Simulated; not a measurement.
# Electron–phonon coupling of BaRh₂As₂ on finer and finer meshes

BaRh₂As₂, tetragonal, space group I4/mmm (No. 139), with a = 4.015 Å and c = 12.801 Å. Computed with PBEsol. λ is the coupling constant of electrons and phonons, and the mesh of the coupling is the one on which the scattering of electrons was summed.

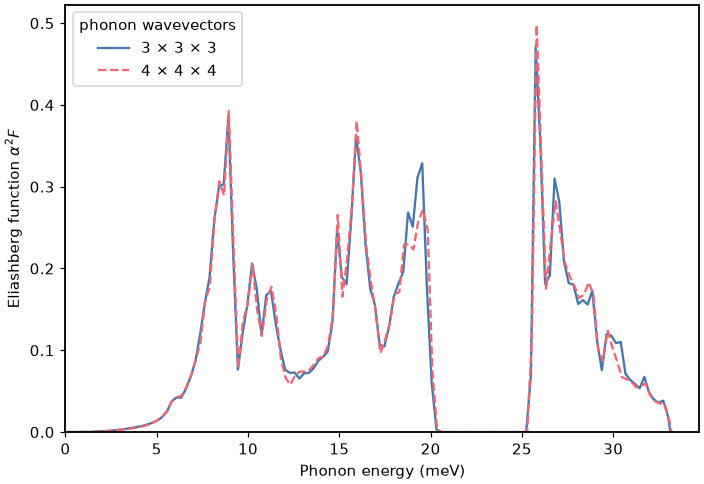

| phonon wavevectors | k-points | mesh of the coupling | λ | mean resistivity at 300 K (μΩ cm) |
| --- | --- | --- | --- | --- |
| 3 × 3 × 3 | 9 × 9 × 9 | 16 × 16 × 16 | 0.474 | 35.7 |
| 4 × 4 × 4 | 12 × 12 × 12 | 20 × 20 × 20 | 0.474 | 35.6 |

From the coarser to the finer set of meshes λ stays at 0.474, a change of 0.2 %. The meshes of electrons and phonons grow together, so the change belongs to both. Halving the mesh of the coupling within the last run changes λ by 6 %, so it is settled no better than that. How far the last value still is from that of endlessly fine meshes can't be read off these runs.

What the underlying runs cost (DFPT phonons and electron-phonon coupling, PBEsol, BaAs2Rh2, 5 atoms, cutoff 420 eV), all on 1 × NVIDIA GB200 with 16 threads of Arm Neoverse V2, shared host:

| k-mesh | q-mesh | dense mesh | wall time |
| --- | --- | --- | --- |
| 9×9×9 | 3×3×3 | 16×16×16 | 1.7 min |
| 12×12×12 | 4×4×4 | 20×20×20 | 5.4 min |
